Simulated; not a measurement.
Single-point calculation, with input and output: Ga2O3

- system: Ga2O3 (C2/m, 10 atoms in the cell)
- method: DFT PBEsol, scalar-relativistic, plane waves, PAW, no spin polarisation

The structure derives from a Materials Project entry.

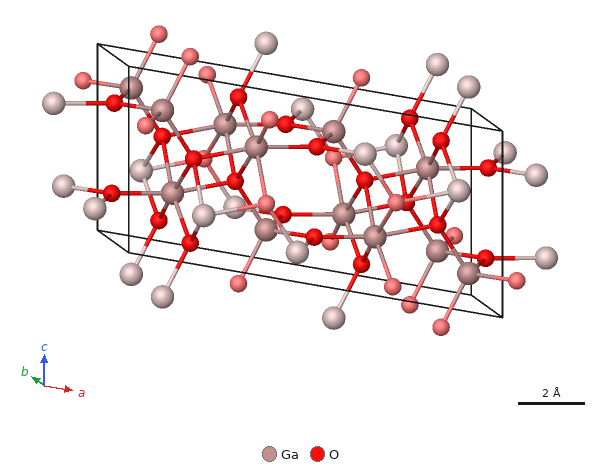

*The structure as given in the input (ball-and-stick view of the cell 2 times as large as that of the calculation, set on its symmetry axes, seen slightly off an axis; neighbours outside the cell are drawn fainter). An atom can appear more than once, as a periodic image.*

The input
```yaml
crystal:
  lattice:
    - [6.1402367086, -1.5237836756, 0.0]
    - [6.1402367086, 1.5237836756, 0.0]
    - [-1.3841308865, 0.0, 5.6503488592]
  atoms:
    - { symbol: Ga, position: [0.3411617, 0.3411617, 0.68526966] }
    - { symbol: Ga, position: [0.6588383, 0.6588383, 0.31473034] }
    - { symbol: Ga, position: [0.9095256, 0.9095256, 0.205214] }
    - { symbol: Ga, position: [0.0904744, 0.0904744, 0.794786] }
    - { symbol: O, position: [0.50353087, 0.50353087, 0.74333591] }
    - { symbol: O, position: [0.49646913, 0.49646913, 0.25666409] }
    - { symbol: O, position: [0.82662894, 0.82662894, 0.43676984] }
    - { symbol: O, position: [0.17337106, 0.17337106, 0.56323016] }
    - { symbol: O, position: [0.16450498, 0.16450498, 0.10915408] }
    - { symbol: O, position: [0.83549502, 0.83549502, 0.89084592] }
basis:
  ecutwfc: 420
kpoints:
  mp_grid: { grid: [6, 6, 4] }
hamiltonian:
  xc: pbesol
scf:
  occupations: { method: gaussian, width: 0.1 }
output:
  forces: true
  stress: true
  eigenvalues: true
```

Command:
```bash
dft run input.yaml --threads 4 --pin off --max-ram 10240MiB --backend cpu --events-out ev --progress --plain --runs-dir out
```

Output
```
basis.fft_grid_basis auto: the FFT boxes are laid along the combinations [[1, -1, 0], [0, 1, 0], [0, 0, 1]] of the cell's own vectors, 3.048, 6.326 and 5.817 Å long. The dense box has 24×45×40 points. Along the cell's own vectors, as sized, it would have 45×45×40, 1.88 times as many. Of the 4 symmetry operations that the crystal satisfies within crystal.symmetry.tolerance (time reversal apart; of a slab, those that keep its plane) the dense box along the cell's own vectors carries 4, and the one as laid loses 2 of those. basis.fft_grid_basis: typed keeps the cell's own vectors: state it where this run's energies or levels are differenced outside the engine with another run's, or held beside a run that keeps those vectors.
Engine: dft, aarch64-unknown-linux-gnu
Pseudopotentials: kind: paw
Pseudopotential: Ga, paw, valence charge 13, recommended cutoff 420 eV (normal), Ga.paw
Pseudopotential: O, paw, valence charge 6, recommended cutoff 420 eV (normal), O.paw
Functional definition: PBEsol
  exchange = pbesol_x
  correlation = pbesol_c
Crystal: 10 atoms, lattice volume = 105.734 Å³
Basis set: ecut = 420 eV, 2047 PW (Γ), FFT grids on a1−a2, a2, a3, exchange–correlation on 48×90×80 points (8 copies of the dense FFT grid, shifted against one another)
Bands: 54, of which v1, the nominal top of the filled ones, is band 44 counted from 1 (43 counted from 0)
Symmetry: 4 space group operations
Space group: C2/m (ITA 12), of the structure as read, at distance tolerance 4.7e-5 Å
k-points: 47 of 144
Non-local potential: Ga, projectors of the file, l = 0: 2, l = 1: 2, l = 2: 3, l = 3: 1
Non-local potential: O, projectors of the file, l = 0: 2, l = 1: 2, l = 2: 1
PAW form: soft (Blöchl's): semilocal exchange-correlation on the pseudo side does not see the compensation charge
PAW frozen core: Ga, regenerated for the run's functional, and the local potential with it (the file was generated under x = pbe(κ = 0.804, μ = 0.2195149727645171), c = pbe(β = 0.06672455060314922))
PAW frozen core: O, regenerated for the run's functional, and the local potential with it (the file was generated under x = pbe(κ = 0.804, μ = 0.2195149727645171), c = pbe(β = 0.06672455060314922))
PAW one-centre angular grid: Ga, 590 points (default); XC on 64 Gauss nodes
PAW one-centre angular grid: O, 110 points (default); XC on 64 Gauss nodes
Initial density: superposition of atomic densities (neutral atoms: chi_scale 0, normalization atom), corrected by the library's trained network
Initial wavefunctions: pseudopotential atomic-orbital guess
Functional: x = pbesol(κ = 0.804, μ = 0.12345679012345678), c = pbesol(β = 0.046)
SCF iter   1: F=—  HF=-18341.888767 eV  |F-HF|=—  |Δ(HF+E_count)|=         —  Δρ=1.63e-2  dr2=2.18e-1  ethr=1.77e-3  ⟨swp⟩=5.9  Hψ=9296  notcnv=0  defer=24
preconditioner: auto → Resta (q_TF=auto, 2.646 Å⁻¹)  ε∞=4.7  [insulator: Δε(μ)=2.078 eV  Ē_g=17.563 eV  σ=0.100 eV  W_gap=1.00  n_scr=34 (ndim 8)  ℏωp=33.9 eV  f_vac=0.015  D(μ)=0.00/eV (n_scr^D=0)  ε∞_Penn≈4.7]
SCF iter   2: F=—  HF=-18341.825459 eV  |F-HF|=—  |Δ(HF+E_count)|=   6.33e-2  Δρ=2.11e-3  dr2=2.60e-3  ethr=2.48e-4  ⟨swp⟩=2.0  Hψ=3883  notcnv=0  defer=188
SCF iter   3: F=—  HF=-18341.825562 eV  |F-HF|=—  |Δ(HF+E_count)|=   1.03e-4  Δρ=1.11e-3  dr2=8.57e-4  ethr=2.96e-6  ⟨swp⟩=2.2  Hψ=3695  notcnv=0  defer=96
automatic band count: iteration 3 solves 52 bands in place of 54: the levels show a gap, and the empty bands left out lie too high to hold charge; the band table lists the bands solved (type scf.n_extra_bands for more)
SCF iter   4: F=—  HF=-18341.825753 eV  |F-HF|=—  |Δ(HF+E_count)|=   1.92e-4  Δρ=4.33e-4  dr2=1.56e-4  ethr=9.74e-7  ⟨swp⟩=2.5  Hψ=4577  notcnv=0  defer=96
SCF iter   5: F=—  HF=-18341.825696 eV  |F-HF|=—  |Δ(HF+E_count)|=   5.70e-5  Δρ=1.11e-4  dr2=1.20e-5  ethr=1.77e-7  ⟨swp⟩=2.0  Hψ=4132  notcnv=0  defer=96
SCF iter   6: F=—  HF=-18341.825765 eV  |F-HF|=—  |Δ(HF+E_count)|=   6.86e-5  Δρ=2.01e-5  dr2=3.27e-7  ethr=1.37e-8  ⟨swp⟩=2.0  Hψ=4416  notcnv=0  defer=96
SCF iter   7: F=-18341.825765 eV  HF=-18341.825765 eV  |F-HF|=2.87e-8  |Δ(HF+E_count)|=   3.40e-8  Δρ=4.81e-6  dr2=1.97e-8  ethr=1.14e-10  ⟨swp⟩=7.6  Hψ=10019  notcnv=0
SCF 1 converged in 7 iterations: F = -18341.825765 eV  dr2 = 1.97e-8
  greatest PAW one-centre occupation: 0.998 electrons in one spin orbital (limit 2), on the Ga atom at site 1 (counted from 0), in its partial waves of l = 2
SCF converged after 7 iterations
Free energy (F): -18341.825765 eV
Harris-Foulkes:  -18341.825765 eV  (|F-HF|=2.87e-8)
Internal energy: -18341.825765 eV  (E = F + TS)
E sigma→0 (E₀):  -18341.825765 eV
Fermi energy:    9.025582 eV
--- Per-component energies (eV) ---
  E_band       = -116.296014
  E_kinetic    = 1515.278954
  E_local      = -9129.055976  (includes V_loc(G=0)·N_el)
  E_nonlocal   = 2026.554011
  E_hartree    = 4089.124249
  E_xc         = -704.464956
  E_vxc        = -786.280875  (∫ρ·V_xc dr)
  E_paw        = -8749.032840  (= ΣΔE_a)
  E_vpaw       = -1921.055410  (= ΣTr[D̂ρ^β])
  E_aug_tail   = 0.014267  (compensation charges beyond the density's cutoff)
  E_ewald      = -7393.907113
  E_core_change = 3.663639  (= ΣΔE_core)
  E_smearing   = -0.000000  (= −TS)
  E_closure    = -0.000000  (closes the sum)
  Σ components = -18341.825765   (vs F -18341.825765, Δ=0.00e0)
--- Forces (eV/Å), atoms counted from 1 ---
  atom   1  Ga     0.02570309    -0.00000000     0.05566645
  atom   2  Ga    -0.02570309     0.00000000    -0.05566645
  atom   3  Ga     0.06673874    -0.00000000    -0.02213037
  atom   4  Ga    -0.06673874     0.00000000     0.02213037
  atom   5  O      0.04221858    -0.00000000     0.00214558
  atom   6  O     -0.04221858     0.00000000    -0.00214558
  atom   7  O     -0.02749077    -0.00000000     0.02411302
  atom   8  O      0.02749077     0.00000000    -0.02411302
  atom   9  O      0.03539327    -0.00000000     0.04427567
  atom  10  O     -0.03539327     0.00000000    -0.04427567
  max |Σ_I F_I| component: 1.39e-17 eV/Å
--- Stress (GPa, compression-positive) ---
       -0.020415       0.000000       0.013114
        0.000000      -0.188825      -0.000000
        0.013114      -0.000000      -0.272697
  P = ⅓ Tr σ = -0.1606 GPa (-1.606 kbar)
--- Band table (eV; the first three rows and the last of 47) ---
  k-point 0: bands = ["-10.9133", "-9.7219", "-9.7112", "-9.6159", "-9.1349", "-9.1206", "-5.0298", "-4.9931", "-4.9878", "-4.9402", "-4.8195", "-4.8095", "-4.8031", "-4.7927", "-4.7407", "-4.6115", "-4.6099", "-4.6037", "-4.5676", "-4.5567", "-4.5364", "-4.5322", "-4.4801", "-4.3887", "-4.2351", "-4.1901", "0.8677", "1.9411", "3.1221", "3.7126", "4.3737", "5.2611", "5.3292", "5.6814", "5.9100", "6.0371", "6.2609", "6.3086", "6.9577", "7.2217", "7.2266", "7.4323", "7.6296", "7.9064", "10.1325", "13.4454", "14.4801", "14.4974", "15.5028", "16.4526", "17.1232", "17.1976"]
  k-point 1: bands = ["-10.8067", "-9.9282", "-9.7161", "-9.5291", "-9.1989", "-9.0770", "-5.0130", "-4.9950", "-4.9894", "-4.9369", "-4.9064", "-4.8378", "-4.7925", "-4.7695", "-4.7308", "-4.6333", "-4.6253", "-4.6060", "-4.6043", "-4.5474", "-4.5343", "-4.5114", "-4.4783", "-4.3532", "-4.3413", "-4.0021", "1.1412", "2.2126", "2.8245", "3.7371", "4.5168", "5.2604", "5.4741", "5.5631", "5.8801", "5.8989", "6.0572", "6.3057", "6.6914", "7.0194", "7.2433", "7.3427", "7.4523", "7.6544", "11.0843", "13.6157", "14.2592", "14.6853", "15.3444", "16.2517", "17.0586", "17.5491"]
  k-point 2: bands = ["-10.6422", "-10.1552", "-9.7235", "-9.4677", "-9.2237", "-9.0814", "-4.9961", "-4.9914", "-4.9830", "-4.9697", "-4.9142", "-4.9043", "-4.7703", "-4.7355", "-4.7347", "-4.6596", "-4.6578", "-4.6182", "-4.5803", "-4.5752", "-4.5326", "-4.4773", "-4.4769", "-4.3975", "-4.3157", "-3.9001", "1.7614", "1.9904", "2.8420", "3.6058", "4.6564", "5.1919", "5.3638", "5.6631", "5.8688", "5.8934", "5.9893", "6.3290", "6.3803", "6.4936", "7.2581", "7.2668", "7.4093", "7.6183", "12.5160", "12.6599", "14.4760", "14.9670", "15.4994", "15.5457", "17.5930", "17.6538"]
  k-point 46: bands = ["-10.5112", "-10.0709", "-9.8958", "-9.5672", "-9.2889", "-9.0108", "-5.0102", "-5.0009", "-4.9995", "-4.9825", "-4.9340", "-4.9317", "-4.8040", "-4.7627", "-4.7447", "-4.7335", "-4.6598", "-4.6560", "-4.5984", "-4.5950", "-4.5307", "-4.5182", "-4.4751", "-4.4417", "-3.9297", "-3.7490", "2.1773", "2.4569", "2.6589", "3.2143", "4.2565", "4.7333", "4.9593", "5.2207", "5.5102", "5.7375", "6.0993", "6.6670", "7.0102", "7.1931", "7.2646", "7.2947", "7.3152", "7.9178", "12.9375", "13.0631", "13.9693", "14.2976", "14.7245", "15.3601", "17.4855", "17.9282"]
```

Results in brief

- outcome: converged
- space group (tolerance 0.01 Å): C2/m (12)
- electrons treated: 88
- free energy: −18341.8258 eV
- Fermi energy: 9.026 eV
- gap on the k-point mesh: 2.21 eV
- pressure: −0.16 GPa
- largest force (length of the vector): 0.070 eV/Å
- hardware: 4 threads of Arm Neoverse V2, 24 GiB of memory available, shared host
- wall time: 3.1 s (CPU time 12 s)
- peak memory: 0.55 GiB
